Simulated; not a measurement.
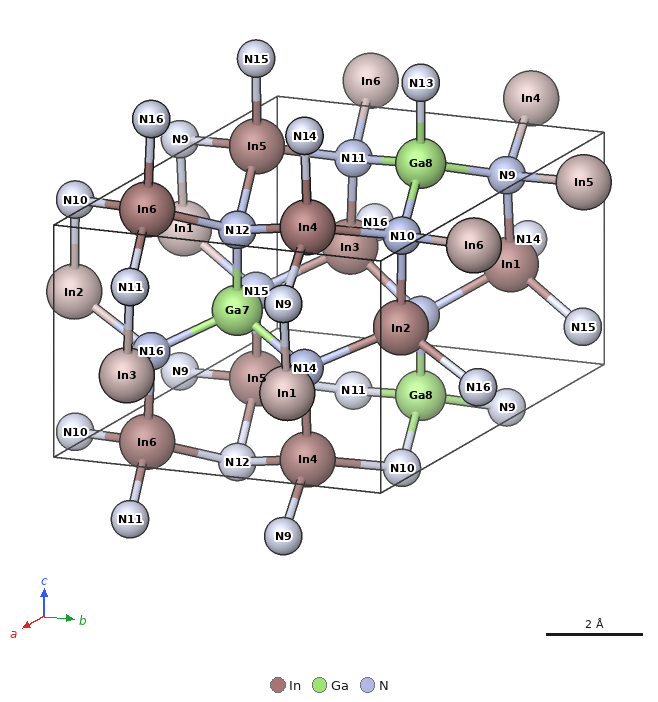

Fig. 1: The structure as given in the input (ball-and-stick view of the cell of the calculation, seen at an oblique angle; neighbours outside the cell are drawn fainter; atoms are numbered from 1 in the order of the input). Near neighbours in the crystal (not all of them lie inside the picture): In has 4 N at 2.16 to 2.19 Å; Ga has 4 N at 1.97 to 2.00 Å; N has 1 Ga at 1.97 to 2.00 Å and 3 In at 2.16 to 2.19 Å.

**Single-point calculation, with input and output: In₃GaN₄ (part 1 of 2)**

In₃GaN₄ (P6₃mc, 16 atoms in the cell), computed with DFT PBEsol, scalar-relativistic, plane waves, PAW, spin-polarised.

The structure derives from a Materials Project entry. It belongs to a series of runs on one base structure; here: structure listed in a database for this formula (P6_3mc, No. 186). Figures and captions count atoms from 1; the log counts them from 0 in places.

### The input
```yaml
crystal:
  lattice:
    - [6.9714699473, 0.0, 0.0]
    - [-3.4857349736, 6.0374700761, 0.0]
    - [0.0, 0.0, 5.6681]
  atoms:
    - { symbol: In, position: [0.169609, 0.830391, 0.49908] }
    - { symbol: In, position: [0.660782, 0.830391, 0.49908] }
    - { symbol: In, position: [0.169609, 0.339218, 0.49908] }
    - { symbol: In, position: [0.830391, 0.660782, 0.99908] }
    - { symbol: In, position: [0.339218, 0.169609, 0.99908] }
    - { symbol: In, position: [0.830391, 0.169609, 0.99908] }
    - { symbol: Ga, position: [0.66666667, 0.33333333, 0.499384] }
    - { symbol: Ga, position: [0.33333333, 0.66666667, 0.999384] }
    - { symbol: "N", position: [0.1769595, 0.8230405, 0.885769], spin: 1.0 }
    - { symbol: "N", position: [0.646081, 0.8230405, 0.885769], spin: 1.0 }
    - { symbol: "N", position: [0.1769595, 0.353919, 0.885769], spin: 1.0 }
    - { symbol: "N", position: [0.66666667, 0.33333333, 0.846069], spin: 1.0 }
    - { symbol: "N", position: [0.33333333, 0.66666667, 0.346069], spin: 1.0 }
    - { symbol: "N", position: [0.8230405, 0.646081, 0.385769], spin: 1.0 }
    - { symbol: "N", position: [0.353919, 0.1769595, 0.385769], spin: 1.0 }
    - { symbol: "N", position: [0.8230405, 0.1769595, 0.385769], spin: 1.0 }
basis:
  ecutwfc: 420
kpoints:
  mp_grid: { grid: [3, 3, 4] }
hamiltonian:
  xc: pbesol
scf:
  occupations: { method: gaussian, width: 0.1 }
  lower_state_search: "off"
output:
  forces: true
  stress: true
  eigenvalues: true
  populations: true
magnetization:
  spin_polarized: true
```

Run as:
```bash
dft run input.yaml --threads 1 --pin off --max-ram 2560MiB --backend cpu --events-out ev --progress --plain --runs-dir out
```

### Log
```
Engine: dft, x86_64-unknown-linux-gnu
Pseudopotentials: kind: paw
Pseudopotential: In, paw, valence charge 13, recommended cutoff 420 eV (normal), In.paw
Pseudopotential: Ga, paw, valence charge 13, recommended cutoff 420 eV (normal), Ga.paw
Pseudopotential: N, paw, valence charge 5, recommended cutoff 420 eV (normal), N.paw
Functional definition: PBEsol
  exchange = pbesol_x
  correlation = pbesol_c
Crystal: 16 atoms, lattice volume = 238.571 Å³
Basis set: ecut = 420 eV, 4669 PW (Γ), exchange–correlation on 96×96×80 points (8 copies of the dense FFT grid, shifted against one another)
Bands: 92, of which v1, the nominal top of the filled ones, is band 72 counted from 1 (71 counted from 0)
Symmetry: 12 space group operations
Space group: P63mc (ITA 186), of the structure as read, at distance tolerance 6.2e-5 Å
Magnetic group: BNS 186.203 (UNI 1433), of the structure as read, at distance tolerance 6.2e-5 Å
k-points: 9 of 36 (time reversal used)
Non-local potential: In, projectors of the file, l = 0: 2, l = 1: 2, l = 2: 2, l = 3: 2
Non-local potential: Ga, projectors of the file, l = 0: 2, l = 1: 2, l = 2: 3, l = 3: 1
Non-local potential: N, projectors of the file, l = 0: 2, l = 1: 2, l = 2: 1
PAW form: soft (Blöchl's): semilocal exchange-correlation on the pseudo side does not see the compensation charge
PAW frozen core: In, regenerated for the run's functional, and the local potential with it (the file was generated under x = pbe(κ = 0.804, μ = 0.2195149727645171), c = pbe(β = 0.06672455060314922))
PAW frozen core: Ga, regenerated for the run's functional, and the local potential with it (the file was generated under x = pbe(κ = 0.804, μ = 0.2195149727645171), c = pbe(β = 0.06672455060314922))
PAW frozen core: N, regenerated for the run's functional, and the local potential with it (the file was generated under x = pbe(κ = 0.804, μ = 0.2195149727645171), c = pbe(β = 0.06672455060314922))
PAW one-centre angular grid: In, 590 points (default); XC on 64 Gauss nodes
PAW one-centre angular grid: Ga, 590 points (default); XC on 64 Gauss nodes
PAW one-centre angular grid: N, 110 points (default); XC on 64 Gauss nodes
Initial density: superposition of atomic densities (chi_scale 0.1, normalization cell, long waves kept (reshape's long-wave potential 0.06 eV rms))
Starting moments: Σ|m| = 8 μB on 8 of 16 sites
Initial wavefunctions: pseudopotential atomic-orbital guess
Functional: x = pbesol(κ = 0.804, μ = 0.12345679012345678), c = pbesol(β = 0.046)
SCF iter   1: F=—  HF=-43669.523704 eV  |F-HF|=—  |Δ(HF+E_count)|=         —  Δρ=6.42e-2 (↑2.99e-2 ↓6.42e-2)  dr2=1.30e1  dr2_m=3.06e0  M=0.056 μB ∫|m|=2.197 μB  β_m=0.30  ethr=3.10e-3  ⟨swp⟩=6.6  Hψ=6109  notcnv=0  defer=2
preconditioner: auto → Resta (q_TF=auto, 2.508 Å⁻¹)  ε∞=4.4  [insulator: Δε(μ)=0.312 eV  Ē_g=15.623 eV  σ=0.100 eV  W_gap=0.59  n_scr=70 (ndim 8)  ℏωp=28.8 eV  f_vac=0.000  D(μ)=0.46/eV (n_scr^D=0)  ε∞_Penn≈4.4]
spin=Collinear: Resta preconditioning applied to the charge; magnetization (m = ρ↑ − ρ↓) channel mixes plain (no charge-response kernel on spin).
SCF iter   2: F=—  HF=-43668.227604 eV  |F-HF|=—  |Δ(HF+E_count)|=    1.30e0  Δρ=3.93e-2 (↑2.82e-2 ↓3.93e-2)  dr2=3.76e0  dr2_m=1.69e0  M=0.056 μB ∫|m|=1.733 μB  β_m=0.30  ethr=3.10e-3  ⟨swp⟩=2.0  Hψ=2223  notcnv=0  defer=243
preconditioner: auto → Kerker (q_TF=auto, 2.508 Å⁻¹)  [metal: Δε(μ)=0.088 eV  Ē_g=15.618 eV  σ=0.100 eV  W_gap=0.41  n_scr=70 (ndim 8)  ℏωp=28.8 eV  f_vac=0.000  D(μ)=0.68/eV (n_scr^D=0)]
spin=Collinear: Kerker preconditioning applied to the charge; magnetization (m = ρ↑ − ρ↓) channel mixes plain (no charge-response kernel on spin).
SCF iter   3: F=—  HF=-43668.004769 eV  |F-HF|=—  |Δ(HF+E_count)|=   2.23e-1  Δρ=2.69e-2 (↑2.69e-2 ↓2.01e-2)  dr2=7.30e-1  dr2_m=9.47e-1  M=0.056 μB ∫|m|=1.404 μB  β_m=0.30  ethr=2.61e-3  ⟨swp⟩=2.0  Hψ=1960  notcnv=0  defer=243
SCF iter   4: F=—  HF=-43668.108861 eV  |F-HF|=—  |Δ(HF+E_count)|=   1.04e-1  Δρ=1.61e-2 (↑1.51e-2 ↓1.61e-2)  dr2=4.53e-2  dr2_m=5.20e-1  M=0.056 μB ∫|m|=1.131 μB  β_m=0.30  ethr=5.07e-4  ⟨swp⟩=2.9  Hψ=3092  notcnv=0  defer=240
SCF iter   5: F=—  HF=-43668.258197 eV  |F-HF|=—  |Δ(HF+E_count)|=   1.49e-1  Δρ=1.20e-2 (↑1.17e-2 ↓1.20e-2)  dr2=2.56e-2  dr2_m=3.00e-1  M=0.056 μB ∫|m|=0.916 μB  β_m=0.30  ethr=3.15e-5  ⟨swp⟩=2.1  Hψ=1792  notcnv=0  defer=240
SCF iter   6: F=—  HF=-43668.350554 eV  |F-HF|=—  |Δ(HF+E_count)|=   9.24e-2  Δρ=8.97e-3 (↑8.97e-3 ↓8.90e-3)  dr2=1.83e-3  dr2_m=1.74e-1  M=0.056 μB ∫|m|=0.745 μB  β_m=0.30  ethr=1.78e-5  ⟨swp⟩=2.7  Hψ=2734  notcnv=0  defer=240
SCF iter   7: F=—  HF=-43668.397894 eV  |F-HF|=—  |Δ(HF+E_count)|=   4.73e-2  Δρ=6.95e-3 (↑6.77e-3 ↓6.95e-3)  dr2=7.63e-4  dr2_m=1.03e-1  M=0.055 μB ∫|m|=0.608 μB  β_m=0.30  ethr=1.27e-6  ⟨swp⟩=2.3  Hψ=2772  notcnv=0  defer=240
Mixer restart at iter 7: flushing history
spin-set hold released at iteration 7 (site moments contracting): the magnetisation degrees of freedom join the quasi-Newton model from the next iteration; the mixer history was flushed
SCF iter   8: F=—  HF=-43668.425674 eV  |F-HF|=—  |Δ(HF+E_count)|=   2.78e-2  Δρ=5.36e-3 (↑5.24e-3 ↓5.36e-3)  dr2=4.72e-4  dr2_m=6.13e-2  M=0.052 μB ∫|m|=0.497 μB  β_m=0.64  ethr=5.30e-7  ⟨swp⟩=2.7  Hψ=2799  notcnv=0  defer=240
SCF iter   9: F=—  HF=-43668.468958 eV  |F-HF|=—  |Δ(HF+E_count)|=   4.33e-2  Δρ=5.41e-4 (↑5.41e-4 ↓5.13e-4)  dr2=3.79e-5  dr2_m=6.02e-4  M=0.006 μB ∫|m|=0.076 μB  β_m=0.82  ethr=3.27e-7  ⟨swp⟩=3.1  Hψ=3695  notcnv=0  defer=240
SCF iter  10: F=—  HF=-43668.469670 eV  |F-HF|=—  |Δ(HF+E_count)|=   7.12e-4  Δρ=9.45e-5 (↑9.45e-5 ↓8.78e-5)  dr2=1.16e-5  dr2_m=1.63e-5  M=0.000 μB ∫|m|=0.013 μB  β_m=0.91  ethr=2.63e-8  ⟨swp⟩=3.1  Hψ=3279  notcnv=0  defer=240
SCF iter  11: F=—  HF=-43668.469801 eV  |F-HF|=—  |Δ(HF+E_count)|=   1.31e-4  Δρ=3.44e-5 (↑3.05e-5 ↓3.44e-5)  dr2=8.30e-6  dr2_m=7.29e-8  M=0.000 μB ∫|m|=0.001 μB  β_m=0.72  ethr=8.03e-9  ⟨swp⟩=2.5  Hψ=2793  notcnv=0  defer=240
SCF iter  12: F=—  HF=-43668.469794 eV  |F-HF|=—  |Δ(HF+E_count)|=   6.63e-6  Δρ=1.08e-5 (↑9.88e-6 ↓1.08e-5)  dr2=1.28e-6  dr2_m=4.93e-8  M=-0.000 μB ∫|m|=0.000 μB  β_m=0.86  ethr=5.76e-9  ⟨swp⟩=2.0  Hψ=2712  notcnv=0  defer=240
SCF iter  13: F=—  HF=-43668.469795 eV  |F-HF|=—  |Δ(HF+E_count)|=   4.62e-7  Δρ=4.74e-6 (↑4.74e-6 ↓4.45e-6)  dr2=3.20e-7  dr2_m=1.43e-9  M=0.000 μB ∫|m|=0.000 μB  β_m=0.91  ethr=8.86e-10  ⟨swp⟩=2.0  Hψ=2485  notcnv=0  defer=240
iter 14 did not close the SCF: its close was put off for a magnetic moment that had not settled (scf_convergence_deferred on its scf_iter line)
SCF iter  14: F=-43668.469795 eV  HF=-43668.469795 eV  |F-HF|=5.27e-8  |Δ(HF+E_count)|=   6.79e-8  Δρ=2.90e-6 (↑2.90e-6 ↓2.69e-6)  dr2=8.35e-8  dr2_m=4.10e-10  M=0.000 μB ∫|m|=0.000 μB  β_m=0.85  ethr=6.94e-11  ⟨swp⟩=11.2  Hψ=7146  notcnv=0
iter 15 did not close the SCF: its close was put off for a magnetic moment that had not settled (scf_convergence_deferred on its scf_iter line)
SCF iter  15: F=-43668.469795 eV  HF=-43668.469795 eV  |F-HF|=2.45e-9  |Δ(HF+E_count)|=   4.49e-9  Δρ=7.61e-7 (↑3.72e-7 ↓7.61e-7)  dr2=3.90e-9  dr2_m=2.12e-10  M=-0.000 μB ∫|m|=0.000 μB  β_m=0.81  ethr=5.80e-11  ⟨swp⟩=1.6  Hψ=4546  notcnv=0
SCF iter  16: F=-43668.469795 eV  HF=-43668.469795 eV  |F-HF|=3.93e-10  |Δ(HF+E_count)|=  1.82e-10  Δρ=2.55e-7 (↑2.55e-7 ↓1.83e-7)  dr2=8.11e-10  dr2_m=3.76e-11  M=-0.000 μB ∫|m|=0.000 μB  ethr=2.71e-12  ⟨swp⟩=1.0  Hψ=3583  notcnv=0
WARN: the starting moments were not kept: the SCF closed with an absolute magnetisation of 1.5e-5 μB, where they sum to 8 μB in size (8 sites). That is at most 0.1 of that sum. Measured as dr2_m measures the in/out step, that magnetisation stands 1.2e-11 eV from none, at or under the dr2_threshold of 1.0e-7 eV: it is no larger than a step whose dr2_m would equal this threshold. The system may hold no moment; this SCF shows only that its start led to no more than that. To try another start: raise the starting moments (crystal.atoms[].spin, magnetization.per_species, magnetization.initial_magnetization, or on a non-collinear deck that types none of these the spinor_matrix: blocks that start its atoms; where the total moment is fixed, keep their sum and leave initial_magnetization as it is; typed ones take the place of any that the run laid by itself, positive ones on a crystal's lanthanoids without a Hubbard term where scf.initial_density.shell_occupations: [] is typed) or, if the notice of its spin-set hold's release reads "site moments contracting" or "site moments show no strong build", lengthen the hold (scf.mixing.spin_hold: { on: { confirm: 4 } }). Each may lead to a state that holds a moment. A second SCF, from the converged charge density, with the starting moments and any scf.initial_density.shell_occupations laid on it anew, would have followed, and was not run: the deck does not ask for one (magnetization.retry_lost_moments is false, the default). To let it run, set magnetization.retry_lost_moments: true and run the deck again, where that key's refused combinations let it; where memory then withholds it, that run's warning says so.
SCF 1 converged in 16 iterations: F = -43668.469795 eV  dr2 = 8.11e-10
  greatest PAW one-centre occupation: 0.995 electrons in one spin orbital (limit 2), on the Ga atom at site 7 (counted from 0), in its partial waves of l = 2
```

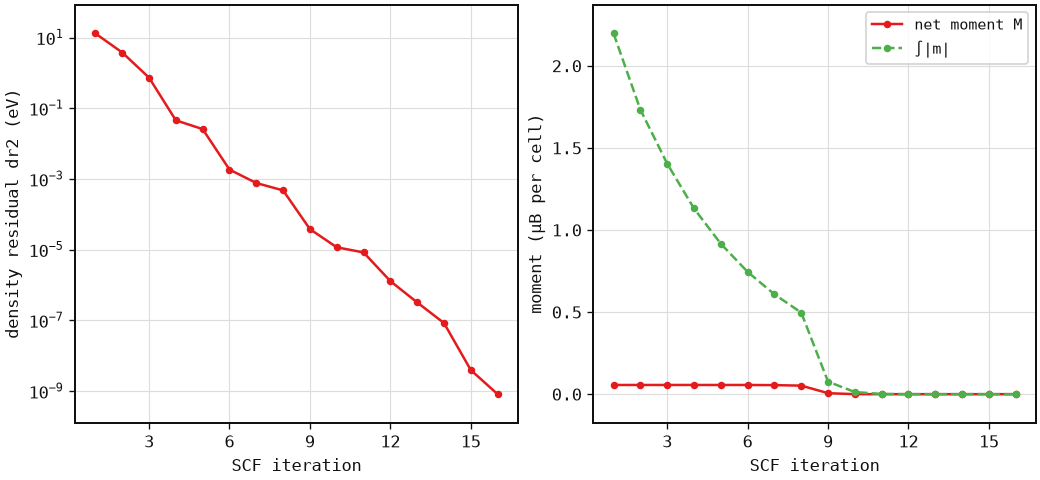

Fig. 2: Convergence of the self-consistent field: density residual dr2 and magnetic moment against the SCF iteration. The residual falls at every step. The net moment stays at 0.0 μB per cell, and ∫|m| falls to zero.

```
SCF converged after 16 iterations
Magnetization: -0.0000 μB (72.0000 up, 72.0000 down)
Absolute magnetization: 0.0000 μB (∫|ρ↑−ρ↓|, with the PAW one-centre terms)
Spin contamination: 0.0000 ħ² per cell (⟨S²⟩ above its minimum at these occupations)
Per-site moments (μB) at R_I (Å): [(4.2579938459191544e-8, 0.8905180788321254), (4.257993845620128e-8, 0.8905180788321254), (4.257993830179466e-8, 0.8905180788321254), (4.2579938383270916e-8, 0.8905180788321256), (4.257993828528789e-8, 0.8905180788321254), (4.257993829159534e-8, 0.8905180788321256), (4.73473921997074e-8, 0.81058116500625), (4.7347392178338995e-8, 0.8105811650062499), (-1.1889864088152787e-6, 0.822937879564235), (-1.1889864088431283e-6, 0.8229378795642351), (-1.1889864088462941e-6, 0.822937879564235), (3.6192847324531846e-7, 0.81058116500625), (3.61928473432776e-7, 0.8105811650062499), (-1.1889864087826961e-6, 0.8229378795642353), (-1.1889864088043755e-6, 0.8229378795642351), (-1.1889864088305806e-6, 0.822937879564235)]
Free energy (F): -43668.469795 eV
Harris-Foulkes:  -43668.469795 eV  (|F-HF|=3.93e-10)
Internal energy: -43668.464952 eV  (E = F + TS)
E sigma→0 (E₀):  -43668.467373 eV
Entropy (-TS):   -0.004843 eV (-0.303 meV/atom)
Fermi energy:    8.983375 eV
--- Per-component energies (eV) ---
  E_band       = -99.519107
  E_kinetic    = 2719.193001
  E_local      = -11807.740820  (includes V_loc(G=0)·N_el)
  E_nonlocal   = 3447.320590
  E_hartree    = 4841.232223
  E_xc         = -1881.859539
  E_vxc        = -1309.206056  (∫ρ·V_xc dr)
  E_paw        = -29407.059142  (= ΣΔE_a)
  E_vpaw       = -2831.550480  (= ΣTr[D̂ρ^β])
  E_aug_tail   = 0.000654  (compensation charges beyond the density's cutoff)
  E_ewald      = -11582.918080
  E_core_change = 3.366161  (= ΣΔE_core)
  E_smearing   = -0.004843  (= −TS)
  E_closure    = 0.000000  (closes the sum)
  Σ components = -43668.469795   (vs F -43668.469795, Δ=0.00e0)
```

The PBEsol single point behind this (16 atoms in its input) needed 38 s of wall time on one thread of Intel Xeon 6975P-C (Granite Rapids), with a peak memory of 0.75 GiB. The host was shared, so the time is rough. The program was a development build.
